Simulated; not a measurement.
## Co: one change and its effect

System: Co (2 atoms in the cell).
Method of run 1: Kohn-Sham DFT of a periodic cell, PBEsol0, built-in PAW, spin-polarised.

The structure derives from a Materials Project entry. Text and figures count atoms from 1; the logs count them from 0 in places.

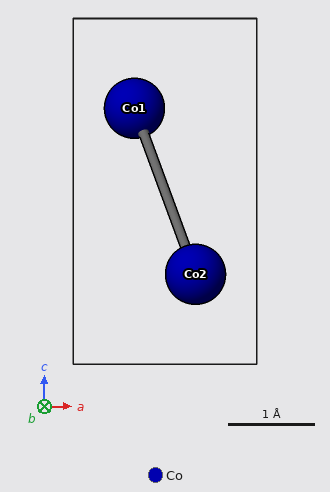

The starting structure (ball-and-stick view of the cell of the calculation, along the b axis; atoms are numbered from 1 in the order of the input). An atom can appear more than once, as a periodic image. Near neighbours in the periodic cell (some may lie outside the picture): Co has 12 Co at 2.42 to 2.55 Å.

## Input, run 1
```yaml
crystal:
  lattice:
    - [2.4873648738, 0.0, 0.0]
    - [-1.2436824369, 2.1541211692, 0.0]
    - [0.0, 0.0, 4.0632895034]
  atoms:
    - { symbol: Co, position: [0.3333333333, 0.6666666667, 0.740139], spin: 2.0 }
    - { symbol: Co, position: [0.6666666667, 0.3333333333, 0.259861], spin: 2.0 }
hamiltonian:
  xc: { exchange: pbesol, correlation: pbesol, exx: { coeff: 0.25 } }
  pseudopotentials: { kind: paw }
magnetization:
  spin_polarized: true
kpoints:
  mp_grid: { grid: [6, 6, 4] }
scf:
  occupations: { method: fermi_dirac, width: 0.05 }
output:
  forces: true
  stress: true
  eigenvalues: true
relax:
  f_tol: 0.01
  max_steps: 40
  cell: { stress_tol: 0.05 }
```

Hardware: 1 × NVIDIA H100 80GB HBM3, 2 threads of AMD EPYC (Zen 3), 1656 GiB of memory available, shared host.

## Output, shortened to warnings, some set-up lines, iterations and results (run 1)
```
Basis set: ecut = 420 eV, 391 PW (Γ), exchange–correlation on 36×36×60 points (8 copies of the dense FFT grid, shifted against one another)
Symmetry: 12 space group operations
k-points: 24 of 144
Initial density: superposition of atomic densities (chi_scale 0.1, normalization cell)
[...]
SCF iter   1: F=—  HF=-10185.911466 eV  |F-HF|=—  |Δ(HF+E_count)|=         —  Δρ=4.55e-2 (↑3.58e-2 ↓4.55e-2)  dr2=5.61e-1  dr2_m=1.04e-1  M=3.341 μB ∫|m|=3.417 μB  β_m=0.30  …
SCF iter   2: F=—  HF=-10185.901774 eV  |F-HF|=—  |Δ(HF+E_count)|=   9.69e-3  Δρ=2.46e-2 (↑1.70e-2 ↓2.46e-2)  dr2=1.16e-1  dr2_m=5.58e-2  M=3.321 μB ∫|m|=3.437 μB  β_m=0.30  …
SCF iter   3: F=—  HF=-10185.911133 eV  |F-HF|=—  |Δ(HF+E_count)|=   9.36e-3  Δρ=1.34e-2 (↑1.22e-2 ↓1.34e-2)  dr2=4.92e-3  dr2_m=3.11e-2  M=3.310 μB ∫|m|=3.458 μB  β_m=0.30  …
SCF iter   4: F=—  HF=-10185.934379 eV  |F-HF|=—  |Δ(HF+E_count)|=   2.32e-2  Δρ=9.63e-3 (↑9.63e-3 ↓9.33e-3)  dr2=9.68e-4  dr2_m=1.74e-2  M=3.303 μB ∫|m|=3.475 μB  β_m=1.00  …
SCF iter   5: F=—  HF=-10185.960635 eV  |F-HF|=—  |Δ(HF+E_count)|=   2.63e-2  Δρ=4.28e-3 (↑4.28e-3 ↓1.58e-3)  dr2=9.72e-4  dr2_m=1.69e-3  M=3.281 μB ∫|m|=3.519 μB  β_m=1.00  …
[... 287 lines ...]
SCF 35 converged in 4 iterations: F = -10201.107972 eV  dr2 = 4.23e-12
SCF iter   1: F=—  HF=-10201.107972 eV  |F-HF|=—  |Δ(HF+E_count)|=         —  Δρ=1.03e-7 (↑8.21e-8 ↓1.03e-7)  dr2=1.73e-12  dr2_m=3.40e-13  M=3.528 μB ∫|m|=4.468 μB  β_m=0.30 …
SCF iter   2: F=-10201.107972 eV  HF=-10201.107972 eV  |F-HF|=0.00e0  |Δ(HF+E_count)|=  3.64e-12  Δρ=7.44e-8 (↑5.45e-8 ↓7.44e-8)  dr2=5.22e-13  dr2_m=2.64e-13  M=3.528 μB …
SCF 36 converged in 2 iterations: F = -10201.107972 eV  dr2 = 5.22e-13
relax step   7: F+E_penalty+E_count = -10201.10797247 eV  Δ(F+E_penalty+E_count) = -2.450e-5 eV  max|allowed force component| = 1.883e-4 eV/Å  Δτ_max = 0.0000 Å  P = -0.001 …
basis re-selected at this cell: Δ(F+E_penalty+E_count) = -2.450e-5 eV, ΔP = -0.003 GPa vs the last step (what re-selecting the basis moved, of the pressure what is left beyond the Pulay correction that the steps carried, after the strain that the cell walked since its last selection, with what the …
hybrid SCF converged: 2 outer / 6 inner (+0 warm-up), last move |dexx| = 1.99e-12 eV, tail = 4.90e-12 eV
Magnetization: 3.5278 μB (18.7639 up, 15.2361 down)
Absolute magnetization: 4.4753 μB (∫|ρ↑−ρ↓|, with the PAW one-centre terms)
Spin contamination: 0.2764 ħ² per cell (⟨S²⟩ above its minimum at these occupations)
Per-site moments (μB) at R_I (Å): [(1.9622687942079973, 1.0061044240295611), (1.9622687942079975, 1.0061044240295611)]
Free energy (F): -10201.107972 eV
Frozen-core exchange: fock
Harris-Foulkes:  -10201.107972 eV  (|F-HF|=0.00e0)
Internal energy: -10201.107954 eV  (E = F + TS)
E sigma→0 (E₀):  -10201.107963 eV
Entropy (-TS):   -0.000018 eV (-0.009 meV/atom)
Fermi energy:    19.330354 eV
--- Per-component energies (eV) ---
  E_band       = -595.166129
  E_kinetic    = 910.272511
  E_local      = -5627.283820  (includes V_loc(G=0)·N_el)
  E_nonlocal   = 921.084914
  E_hartree    = 2361.191327
  E_xc         = -243.292404
  E_vxc        = -314.860748  (∫ρ·V_xc dr)
  E_exx        = -183.018386  (= α·E_x^exact, valence–valence)
  E_paw        = -2878.426964  (= ΣΔE_a)
  E_vpaw       = -840.725011  (= ΣTr[D̂ρ^β])
  E_aug_tail   = 0.000127  (compensation charges beyond the density's cutoff)
  E_ewald      = -5461.482997
  E_core_change = -0.152263  (= ΣΔE_core)
  E_smearing   = -0.000018  (= −TS)
  E_closure    = -0.000000  (closes the sum)
  Σ components = -10201.107972   (vs F -10201.107972, Δ=0.00e0)
--- Forces (eV/Å), atoms counted from 1 ---
  atom   1  Co     0.00000000    -0.00000000    -0.00018827
  atom   2  Co     0.00000000     0.00000000     0.00018827
  max |Σ_I F_I| component: 4.63e-18 eV/Å
--- Stress (GPa, compression-positive) ---
       -0.009519      -0.000000      -0.000000
        0.000000      -0.009519       0.000000
       -0.000000       0.000000       0.015891
  P = ⅓ Tr σ = -0.0010 GPa (-0.010 kbar)
--- Relaxed structure (5 steps of the walk, 5 accepted, 2 SCFs on fresh bases) ---
[...]
```

Run 2 used a changed input.

## The two runs side by side

| quantity | run 1 | run 2 |
| --- | --- | --- |
| outcome | converged | converged |
| free energy per atom (eV) | −5100.5540 | −5124.1304 |
| energy per atom, smearing taken to zero (eV) | −5100.5540 | −5124.1292 |
| gap on the mesh (eV) | 0.00 | 0.00 |
| net moment of the cell (μB) | 3.53 | 3.53 |
| absolute moment of the cell (μB) | 4.48 | 4.38 |
| pressure (GPa) | 0.00 | 0.00 |
| volume per atom (Å³) | 10.62 | 11.27 |
| largest force (eV/Å) | 0.000 | 0.000 |
| irreducible k-points | 24 | 24 |
| wall time (shared host) | 5 min | 4 min |

Which change of the input explains these differences?

The change (lines with − go, lines with + come):
```diff
-  xc: { exchange: pbesol, correlation: pbesol, exx: { coeff: 0.25 } }
+  xc: hse06
```

The total energies belong to different methods, so their difference says nothing on which is more stable or more accurate. The volume per atom goes from 10.62 to 11.27 Å³.

## Output, shortened to warnings, some set-up lines, iterations and results (run 2)
```
Basis set: ecut = 420 eV, 391 PW (Γ), exchange–correlation on 36×36×60 points (8 copies of the dense FFT grid, shifted against one another)
Symmetry: 12 space group operations
k-points: 24 of 144
Initial density: superposition of atomic densities (chi_scale 0.1, normalization cell)
[...]
SCF iter   1: F=—  HF=-10252.187708 eV  |F-HF|=—  |Δ(HF+E_count)|=         —  Δρ=3.73e-2 (↑2.73e-2 ↓3.73e-2)  dr2=2.84e-1  dr2_m=1.06e-1  M=3.338 μB ∫|m|=3.416 μB  β_m=0.30  …
SCF iter   2: F=—  HF=-10252.234311 eV  |F-HF|=—  |Δ(HF+E_count)|=   4.66e-2  Δρ=2.29e-2 (↑1.58e-2 ↓2.29e-2)  dr2=8.17e-2  dr2_m=5.68e-2  M=3.320 μB ∫|m|=3.441 μB  β_m=0.30  …
SCF iter   3: F=—  HF=-10252.253879 eV  |F-HF|=—  |Δ(HF+E_count)|=   1.96e-2  Δρ=1.37e-2 (↑1.22e-2 ↓1.37e-2)  dr2=4.13e-3  dr2_m=3.22e-2  M=3.312 μB ∫|m|=3.468 μB  β_m=0.30  …
SCF iter   4: F=—  HF=-10252.281266 eV  |F-HF|=—  |Δ(HF+E_count)|=   2.74e-2  Δρ=9.98e-3 (↑9.98e-3 ↓9.54e-3)  dr2=8.90e-4  dr2_m=1.85e-2  M=3.304 μB ∫|m|=3.489 μB  β_m=1.00  …
SCF iter   5: F=—  HF=-10252.310310 eV  |F-HF|=—  |Δ(HF+E_count)|=   2.90e-2  Δρ=4.39e-3 (↑4.39e-3 ↓2.48e-3)  dr2=5.23e-4  dr2_m=2.33e-3  M=3.284 μB ∫|m|=3.544 μB  β_m=1.00  …
[... 254 lines ...]
SCF 30 converged in 2 iterations: F = -10248.260885 eV  dr2 = 1.17e-12
SCF iter   1: F=—  HF=-10248.260885 eV  |F-HF|=—  |Δ(HF+E_count)|=         —  Δρ=2.31e-7 (↑1.45e-7 ↓2.31e-7)  dr2=1.15e-12  dr2_m=6.58e-12  M=3.528 μB ∫|m|=4.379 μB  β_m=0.30 …
SCF iter   2: F=-10248.260885 eV  HF=-10248.260885 eV  |F-HF|=3.64e-12  |Δ(HF+E_count)|=  1.82e-12  Δρ=1.70e-7 (↑1.22e-7 ↓1.70e-7)  dr2=5.82e-13  dr2_m=3.95e-12  M=3.528 μB …
SCF 31 converged in 2 iterations: F = -10248.260885 eV  dr2 = 5.82e-13
relax step   8: F+E_penalty+E_count = -10248.26088537 eV  Δ(F+E_penalty+E_count) = -1.637e-11 eV  max|allowed force component| = 2.897e-4 eV/Å  Δτ_max = 0.0000 Å  P = -0.001 …
basis re-selected at this cell: Δ(F+E_penalty+E_count) = -1.637e-11 eV, ΔP = -0.001 GPa vs the last step (what re-selecting the basis moved, of the pressure what is left beyond the Pulay correction that the steps carried, after the strain that the cell walked since its last selection, with what the …
hybrid SCF converged: 3 outer / 6 inner (+0 warm-up), last move |dexx| = 3.09e-13 eV, tail = 1.64e-11 eV
Magnetization: 3.5279 μB (18.7640 up, 15.2360 down)
Absolute magnetization: 4.3842 μB (∫|ρ↑−ρ↓|, with the PAW one-centre terms)
Spin contamination: 0.2568 ħ² per cell (⟨S²⟩ above its minimum at these occupations)
Per-site moments (μB) at R_I (Å): [(1.9438283200991613, 1.0252492289129973), (1.9438283200991617, 1.0252492289129973)]
Free energy (F): -10248.260885 eV
Frozen-core exchange: fock
Harris-Foulkes:  -10248.260885 eV  (|F-HF|=3.64e-12)
Internal energy: -10248.255983 eV  (E = F + TS)
E sigma→0 (E₀):  -10248.258434 eV
Entropy (-TS):   -0.004902 eV (-2.451 meV/atom)
Fermi energy:    18.027506 eV
--- Per-component energies (eV) ---
  E_band       = -616.080181
  E_kinetic    = 906.904784
  E_local      = -5800.715410  (includes V_loc(G=0)·N_el)
  E_nonlocal   = 921.378704
  E_hartree    = 2434.358926
  E_xc         = -251.653690
  E_vxc        = -322.163152  (∫ρ·V_xc dr)
  E_exx        = -169.292936  (= α·E_x^exact, valence–valence)
  E_paw        = -2932.695562  (= ΣΔE_a)
  E_vpaw       = -851.617285  (= ΣTr[D̂ρ^β])
  E_aug_tail   = 0.000177  (compensation charges beyond the density's cutoff)
  E_ewald      = -5356.120362
  E_core_change = -0.420615  (= ΣΔE_core)
  E_smearing   = -0.004902  (= −TS)
  E_closure    = 0.000000  (closes the sum)
  Σ components = -10248.260885   (vs F -10248.260885, Δ=-1.82e-12)
--- Forces (eV/Å), atoms counted from 1 ---
  atom   1  Co    -0.00000000     0.00000000    -0.00028970
  atom   2  Co     0.00000000    -0.00000000     0.00028970
  max |Σ_I F_I| component: 4.63e-18 eV/Å
--- Stress (GPa, compression-positive) ---
       -0.000677       0.000000      -0.000000
        0.000000      -0.000677       0.000000
       -0.000000       0.000000      -0.000767
  P = ⅓ Tr σ = -0.0007 GPa (-0.007 kbar)
--- Relaxed structure (6 steps of the walk, 6 accepted, 2 SCFs on fresh bases) ---
[...]
```

For both runs: Warnings: the state was not tested for a lower one. Points of doubt noted for this run: state may lie high. The k-point mesh is coarse for a cell of this size, so the results may not be converged.
